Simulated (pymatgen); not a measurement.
# Site occupancy in a powder pattern: O for S in Ag₃SI

Ag₃SI in the triclinic space group P1; a = 4.892 Å, b = 4.925 Å, c = 5.121 Å, α = 89.9°, β = 89.4° and γ = 88.7° (computed by DFT). Kinematic patterns for neutrons of 1.5402 Å, with 40 % of the S atoms replaced at random by O. Each pattern is scaled to its strongest line.

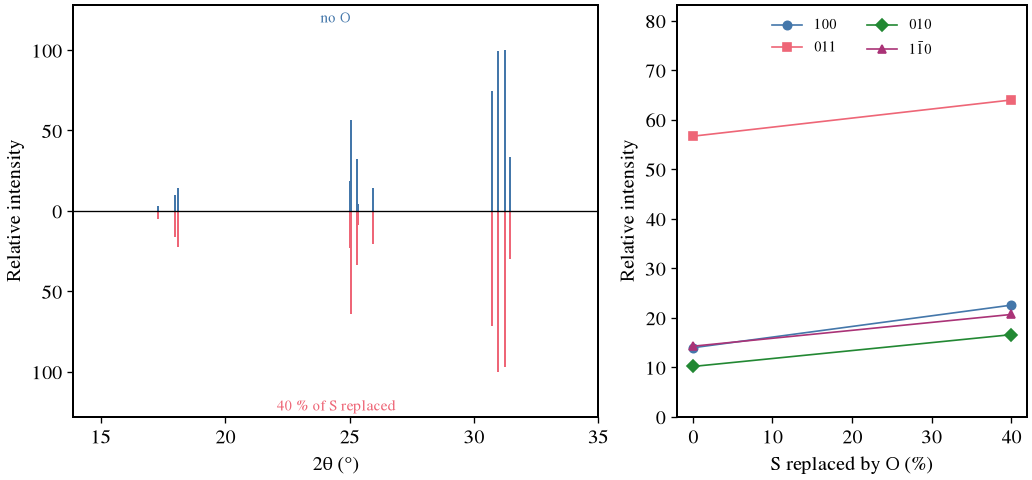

(100) at 18.12° changes most, from 14 % of the strongest line to 23 %. For neutrons S has a scattering length of 2.8 fm and O one of 5.8 fm, so the site's average goes to 4.0 fm. The cell was kept fixed, so the lines stay where they are; in a real solid solution the lattice constants would change too and shift them. The run says nothing on whether this crystal structure is the stable one.

What the underlying runs cost (pymatgen, neutron powder pattern, Ag3SI): 2 runs, 0.9 to 0.93 s each, on 1 thread of Intel Xeon 6975P-C (Granite Rapids), shared host.
